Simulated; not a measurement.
## Geometry relaxation, with input and output: BNH₄Te

- system: BNH₄Te
- method: RKS PBE0-D4/def2-TZVP

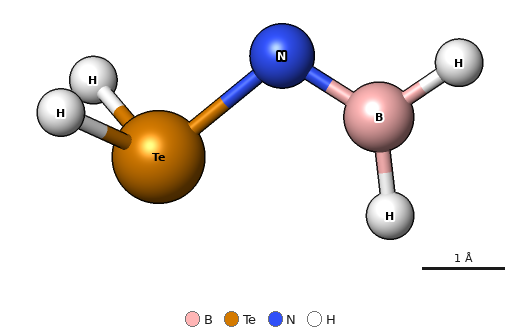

**Figure 1.** The structure as given in the input (ball-and-stick view, seen at a tilt). Bond lengths as drawn: B–H 1.23 Å, B–N 1.41 Å, H–Te 1.71 Å and N–Te 2.02 Å.

**Input**
```yaml
crystal:
  periodic: [false, false, false]
  atoms:
    - {symbol: B, position_ang: [-0.852228, 0.158282, -1.054244]}
    - {symbol: Te, position_ang: [0.732921, -0.645171, 1.119798]}
    - {symbol: N, position_ang: [0.094358, 0.748374, -0.196706]}
    - {symbol: H, position_ang: [-1.255015, -1.007260, -1.041931]}
    - {symbol: H, position_ang: [-1.303085, 0.928002, -1.896238]}
    - {symbol: H, position_ang: [0.709715, 0.266686, 2.564673]}
    - {symbol: H, position_ang: [2.414505, -0.342816, 1.093043]}
basis:
  gaussian: {orbitals: def2-TZVP}
hamiltonian: {xc: pbe0, dispersion: d4}
relax: {f_tol: 0.005, max_steps: 200}
```

Launch command:
```bash
dft run in.yaml --threads 2 --pin off --events-out ev --progress --plain --max-ram 4352MiB
```

**What the program printed**
```
Functional definition: PBE0
  name "PBE0"
  cite "Adamo & Barone, J. Chem. Phys. 110, 6158 (1999) doi:10.1063/1.478522"
  cite "Perdew, Burke & Ernzerhof, Phys. Rev. Lett. 77, 3865 (1996) doi:10.1103/PhysRevLett.77.3865"
  parent pbe
  parameter a = 0.25
  parameter kappa = 0.804
  parameter beta = 0.06672455060314922
  exchange = (1 - a)*pbe_x(kappa = kappa, mu = beta*pi^2/3) + a*exact_x
  correlation = pbe_c(beta = beta)
938 factors; their error is unknown
mean field evaluation 1: about -9509.9444 eV, gradient 6.7e1 eV
mean field evaluation 2: about -9374.6979 eV, gradient 1.8e2 eV
mean field evaluation 4: about -9520.3468 eV, gradient 1.5e1 eV
mean field evaluation 8: about -9520.7822 eV, gradient 7.9e-2 eV
mean field evaluation 16: about -9520.9280 eV, gradient 5.9e-4 eV
mean field -9520.92803789 eV, -349.8876518757 hartree, gradient 5.0e-5 eV, S^2 0.000000; 0 other end points of the search recorded, 0 dependent functions left out
the calculation of the forces begins
reference -9520.92807105 eV, -349.8876530944 hartree; 20, 20 occupied and 116, 116 virtual orbitals, 938 factors
relax step   1: F+E_penalty+E_count = -9521.04122154 eV  Δ(F+E_penalty+E_count) = +0.000e0 eV  max|allowed force component| = 1.120e0 eV/Å  Δτ_max = 0.0000 Å  (30 SCF iters, accepted)
these checks for a lower state are left out or cut short: starts, cluster_reference, orbital_swaps, neighbouring_geometries, increment
938 factors; their error is unknown
mean field -9520.98524253 eV, -349.8897541073 hartree, gradient 1.6e-5 eV, S^2 0.000000; 0 other end points of the search recorded, 0 dependent functions left out
the calculation of the forces begins
reference -9520.98527558 eV, -349.8897553220 hartree; 20, 20 occupied and 116, 116 virtual orbitals, 938 factors
relax step   2: F+E_penalty+E_count = -9521.10000419 eV  Δ(F+E_penalty+E_count) = -5.878e-2 eV  max|allowed force component| = 4.196e-1 eV/Å  Δτ_max = 0.0867 Å  (32 SCF iters, accepted)
these checks for a lower state are left out or cut short: starts, cluster_reference, orbital_swaps, neighbouring_geometries, increment
938 factors; their error is unknown
mean field evaluation 32: about -9521.0032 eV, gradient 1.3e-5 eV
mean field -9521.00321931 eV, -349.8904147418 hartree, gradient 1.3e-5 eV, S^2 0.000000; 0 other end points of the search recorded, 0 dependent functions left out
the calculation of the forces begins
reference -9521.00325237 eV, -349.8904159569 hartree; 20, 20 occupied and 116, 116 virtual orbitals, 938 factors
relax step   3: F+E_penalty+E_count = -9521.11758183 eV  Δ(F+E_penalty+E_count) = -1.758e-2 eV  max|allowed force component| = 1.582e-1 eV/Å  Δτ_max = 0.0458 Å  (32 SCF iters, accepted)
these checks for a lower state are left out or cut short: starts, cluster_reference, orbital_swaps, neighbouring_geometries, increment
938 factors; their error is unknown
mean field -9521.00484817 eV, -349.8904746013 hartree, gradient 1.3e-5 eV, S^2 0.000000; 0 other end points of the search recorded, 0 dependent functions left out
the calculation of the forces begins
reference -9521.00488121 eV, -349.8904758154 hartree; 20, 20 occupied and 116, 116 virtual orbitals, 938 factors
relax step   4: F+E_penalty+E_count = -9521.11931903 eV  Δ(F+E_penalty+E_count) = -1.737e-3 eV  max|allowed force component| = 4.230e-2 eV/Å  Δτ_max = 0.0095 Å  (33 SCF iters, accepted)
these checks for a lower state are left out or cut short: starts, cluster_reference, orbital_swaps, neighbouring_geometries, increment
938 factors; their error is unknown
mean field -9521.00490949 eV, -349.8904768549 hartree, gradient 1.3e-5 eV, S^2 0.000000; 0 other end points of the search recorded, 0 dependent functions left out
the calculation of the forces begins
reference -9521.00494253 eV, -349.8904780690 hartree; 20, 20 occupied and 116, 116 virtual orbitals, 938 factors
relax step   5: F+E_penalty+E_count = -9521.11937267 eV  Δ(F+E_penalty+E_count) = -5.364e-5 eV  max|allowed force component| = 2.070e-2 eV/Å  Δτ_max = 0.0030 Å  (34 SCF iters, accepted)
these checks for a lower state are left out or cut short: starts, cluster_reference, orbital_swaps, neighbouring_geometries, increment
938 factors; their error is unknown
mean field -9521.00495498 eV, -349.8904785265 hartree, gradient 1.3e-5 eV, S^2 0.000000; 0 other end points of the search recorded, 0 dependent functions left out
the calculation of the forces begins
reference -9521.00498802 eV, -349.8904797406 hartree; 20, 20 occupied and 116, 116 virtual orbitals, 938 factors
relax step   6: F+E_penalty+E_count = -9521.11941911 eV  Δ(F+E_penalty+E_count) = -4.644e-5 eV  max|allowed force component| = 5.605e-3 eV/Å  Δτ_max = 0.0018 Å  (34 SCF iters, accepted)
these checks for a lower state are left out or cut short: starts, cluster_reference, orbital_swaps, neighbouring_geometries, increment
938 factors; their error is unknown
mean field -9521.00493777 eV, -349.8904778943 hartree, gradient 1.3e-5 eV, S^2 0.000000; 0 other end points of the search recorded, 0 dependent functions left out
the calculation of the forces begins
reference -9521.00497079 eV, -349.8904791077 hartree; 20, 20 occupied and 116, 116 virtual orbitals, 938 factors
relax step   7: F+E_penalty+E_count = -9521.11943295 eV  Δ(F+E_penalty+E_count) = -1.385e-5 eV  max|allowed force component| = 6.003e-3 eV/Å  Δτ_max = 0.0041 Å  (34 SCF iters, accepted)
these checks for a lower state are left out or cut short: starts, cluster_reference, orbital_swaps, neighbouring_geometries, increment
938 factors; their error is unknown
mean field evaluation 64: about -9521.0047 eV, gradient 5.1e-1 eV
mean field -9521.00495363 eV, -349.8904784768 hartree, gradient 1.3e-5 eV, S^2 0.000000; 0 other end points of the search recorded, 0 dependent functions left out
the calculation of the forces begins
reference -9521.00498665 eV, -349.8904796904 hartree; 20, 20 occupied and 116, 116 virtual orbitals, 938 factors
relax step   8: F+E_penalty+E_count = -9521.11943906 eV  Δ(F+E_penalty+E_count) = -6.107e-6 eV  max|allowed force component| = 2.372e-3 eV/Å  Δτ_max = 0.0012 Å  (34 SCF iters, accepted)
```

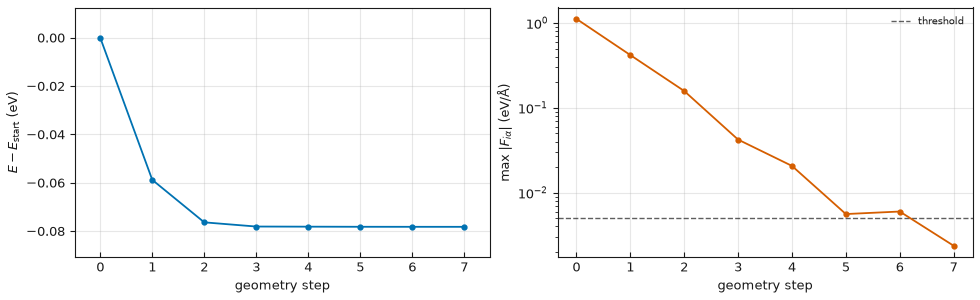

**Figure 2.** Progress of the relaxation, step by step (the first geometry is step 0 here and step 1 in the log).

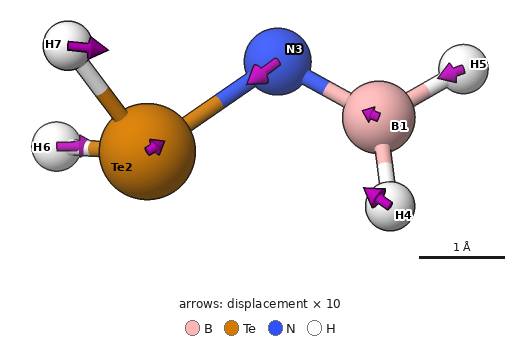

**Figure 3.** The starting structure with the displacements as pink arrows, magnified 10 times (ball-and-stick view, seen at a tilt). The two geometries are laid on each other by the best rigid fit. The atom that moves furthest after the best rigid fit is H6 (0.052 Å). By element the largest moves are H 0.052 Å, N 0.052 Å, Te 0.027 Å, B 0.023 Å. Among the contacts that change: Te2–N3 2.021 → 1.942 Å, Te2–H6 1.709 → 1.680 Å, B1–H5 1.227 → 1.204 Å, B1–H4 1.233 → 1.215 Å. Among the angles that change: N3–B1–H5 113.7° → 116.2°, N3–B1–H4 127.6° → 125.2°. Over 7 geometry steps the energy falls by 0.078 eV. The largest force component goes from 1.1 to 0.0024 eV/Å. (Atoms are counted from 1 in the order of the input.)

```
938 factors; their error is unknown
mean field -9521.00495363 eV, -349.8904784768 hartree, gradient 1.3e-5 eV, S^2 0.000000; 1 other end points of the search recorded, 0 dependent functions left out
the calculation of the forces begins
reference -9521.00498665 eV, -349.8904796904 hartree; 20, 20 occupied and 116, 116 virtual orbitals, 938 factors
Total energy: -9521.11947208 eV, -349.8946869525 hartree
Atom 0 at    -0.836761     0.165087    -1.038962 Å, force     0.002372     0.001344     0.001967 eV/Å
Atom 1 at     0.723851    -0.628351     1.101123 Å, force     0.000174    -0.000752     0.000232 eV/Å
Atom 2 at     0.110217     0.710887    -0.164913 Å, force    -0.001395    -0.000483    -0.001098 eV/Å
Atom 3 at    -1.228436    -0.985210    -1.018649 Å, force    -0.000434    -0.000008    -0.000206 eV/Å
Atom 4 at    -1.286985     0.911400    -1.869970 Å, force    -0.000637    -0.000343    -0.000731 eV/Å
Atom 5 at     0.681817     0.268637     2.520652 Å, force     0.000013     0.000078    -0.000191 eV/Å
Atom 6 at     2.377467    -0.336353     1.059115 Å, force    -0.000094     0.000164     0.000026 eV/Å
Dipole moment:     0.454787    -0.524666     0.744887 e Å
```

**Trajectory as extended XYZ (Å, eV, eV/Å), 8 frames, from step=1 to step=8**
```
7
Properties=species:S:1:pos:R:3:forces:R:3 step=1 energy=-9521.04122
B    -0.8522    0.1583   -1.0542   -0.0156   0.1881  -0.0957
Te    0.7329   -0.6452    1.1198    0.1180   1.1203  -0.3273
N     0.0944    0.7484   -0.1967    0.0948  -1.0408   0.5383
H    -1.2550   -1.0073   -1.0419    0.1809   0.3983   0.0460
H    -1.3031    0.9280   -1.8962    0.1363  -0.3258   0.2933
H     0.7097    0.2667    2.5647   -0.0504  -0.2439  -0.4060
H     2.4145   -0.3428    1.0930   -0.4640  -0.0961  -0.0487
7
Properties=species:S:1:pos:R:3:forces:R:3 step=2 energy=-9521.10000
B    -0.8251    0.1584   -1.0227   -0.0758   0.2721  -0.2025
Te    0.7304   -0.6246    1.1081   -0.3868  -0.0685  -0.4196
N     0.1184    0.7349   -0.1639   -0.0424  -0.4017   0.1174
H    -1.2173   -0.9952   -1.0030    0.0591   0.0855   0.0345
H    -1.2759    0.9118   -1.8576    0.0072  -0.1386   0.0661
H     0.6487    0.2667    2.5031    0.1025   0.1672   0.3025
H     2.3621   -0.3458    1.0245    0.3361   0.0839   0.1015
7
Properties=species:S:1:pos:R:3:forces:R:3 step=3 energy=-9521.11758
B    -0.8392    0.1609   -1.0405   -0.0042   0.0711  -0.0291
Te    0.7284   -0.6267    1.1066   -0.1502  -0.0376  -0.1582
N     0.1062    0.7110   -0.1678    0.0445  -0.0848   0.0845
H    -1.2349   -0.9872   -1.0266    0.0127  -0.0069   0.0159
H    -1.2850    0.9153   -1.8696    0.0033  -0.0392   0.0185
H     0.6917    0.2671    2.5189   -0.0237   0.0738   0.0950
H     2.3740   -0.3343    1.0673    0.1176   0.0236  -0.0266
7
Properties=species:S:1:pos:R:3:forces:R:3 step=4 energy=-9521.11932
B    -0.8377    0.1627   -1.0381    0.0023   0.0423  -0.0306
Te    0.7240   -0.6298    1.1027    0.0139   0.0181   0.0075
N     0.1090    0.7084   -0.1644    0.0043  -0.0164   0.0174
H    -1.2311   -0.9861   -1.0230   -0.0013  -0.0144   0.0106
H    -1.2836    0.9139   -1.8676   -0.0098  -0.0139  -0.0008
H     0.6832    0.2712    2.5202   -0.0028  -0.0084  -0.0037
H     2.3774   -0.3342    1.0587   -0.0067  -0.0072  -0.0003
7
Properties=species:S:1:pos:R:3:forces:R:3 step=5 energy=-9521.11937
B    -0.8358    0.1633   -1.0402   -0.0206   0.0207   0.0116
Te    0.7244   -0.6289    1.1029    0.0007   0.0004   0.0020
N     0.1084    0.7088   -0.1635    0.0124   0.0002  -0.0010
H    -1.2306   -0.9854   -1.0214    0.0077  -0.0103  -0.0032
H    -1.2854    0.9132   -1.8684    0.0021  -0.0072  -0.0080
H     0.6824    0.2706    2.5211    0.0015  -0.0031  -0.0032
H     2.3778   -0.3355    1.0579   -0.0037  -0.0007   0.0019
7
Properties=species:S:1:pos:R:3:forces:R:3 step=6 energy=-9521.11942
B    -0.8369    0.1641   -1.0393   -0.0018   0.0051   0.0012
Te    0.7246   -0.6289    1.1027   -0.0017  -0.0037  -0.0022
N     0.1097    0.7086   -0.1643    0.0032   0.0056   0.0013
H    -1.2302   -0.9854   -1.0211    0.0013  -0.0033   0.0015
H    -1.2858    0.9129   -1.8688   -0.0017  -0.0030  -0.0032
H     0.6820    0.2702    2.5208    0.0012  -0.0004  -0.0005
H     2.3779   -0.3354    1.0585   -0.0005  -0.0002   0.0019
7
Properties=species:S:1:pos:R:3:forces:R:3 step=7 energy=-9521.11943
B    -0.8367    0.1652   -1.0390    0.0060   0.0056   0.0047
Te    0.7235   -0.6277    1.1003    0.0021  -0.0045   0.0047
N     0.1103    0.7120   -0.1653   -0.0046  -0.0035  -0.0041
H    -1.2278   -0.9852   -1.0178   -0.0006  -0.0002  -0.0006
H    -1.2873    0.9108   -1.8703   -0.0017   0.0002  -0.0021
H     0.6819    0.2679    2.5209   -0.0004   0.0010  -0.0016
H     2.3774   -0.3369    1.0594   -0.0008   0.0014  -0.0010
7
Properties=species:S:1:pos:R:3:forces:R:3 step=8 energy=-9521.11944
B    -0.8368    0.1651   -1.0390    0.0024   0.0013   0.0020
Te    0.7239   -0.6284    1.1011    0.0002  -0.0008   0.0002
N     0.1102    0.7109   -0.1649   -0.0014  -0.0005  -0.0011
H    -1.2284   -0.9852   -1.0186   -0.0004   0.0000  -0.0002
H    -1.2870    0.9114   -1.8700   -0.0006  -0.0003  -0.0007
H     0.6818    0.2686    2.5207    0.0000   0.0001  -0.0002
H     2.3775   -0.3364    1.0591   -0.0001   0.0002   0.0000
```

**Key numbers**

| quantity | value |
| --- | --- |
| outcome | converged |
| total energy | −9521.1195 eV |
| mean-field energy | −9521.0050 eV |
| dispersion energy | −0.1145 eV |
| SCF solution under orbital rotations | stable |
| largest force (length of the vector) at the end | 0.003 eV/Å |
| dipole moment | 4.89 D |
| hardware | 2 threads of Arm Neoverse V2, 23 GiB of memory available, shared host |
| wall time | 21 s (CPU time 40 s) |
| peak memory | 0.25 GiB |
